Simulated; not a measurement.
# Which axis? Three views of SrCd₂P₂

SrCd₂P₂ (space group P3̄m1, No. 164); a = 4.309 Å and c = 7.184 Å. This is the relaxed structure, by PBEsol.

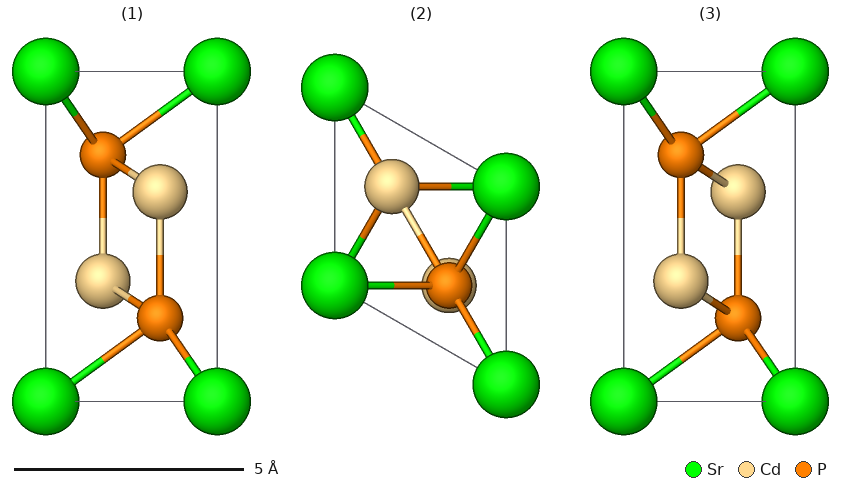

## Exercises

1. Which panel looks down c?

## Answers

1. Panel (2). Down c the outline of a hexagonal cell is a rhombus with angles of 60° and 120°, 4.31 Å on a side. The other two show rectangles of 3.73 by 7.18 Å, since a and b make an angle of 120° and so one of them is seen foreshortened.

Atoms that lie behind one another merge in such a view: the 12 balls drawn show at 8 places down a, 8 places down b and 6 places down c.

The run says nothing on whether this crystal structure is the stable one.

Cost of the run (cell relaxation, PBEsol, SrCd2P2, 5 atoms, k-mesh 7×7×4, cutoff 420 eV): 7.3 s of wall time on 4 threads of Arm Neoverse V2, shared host.
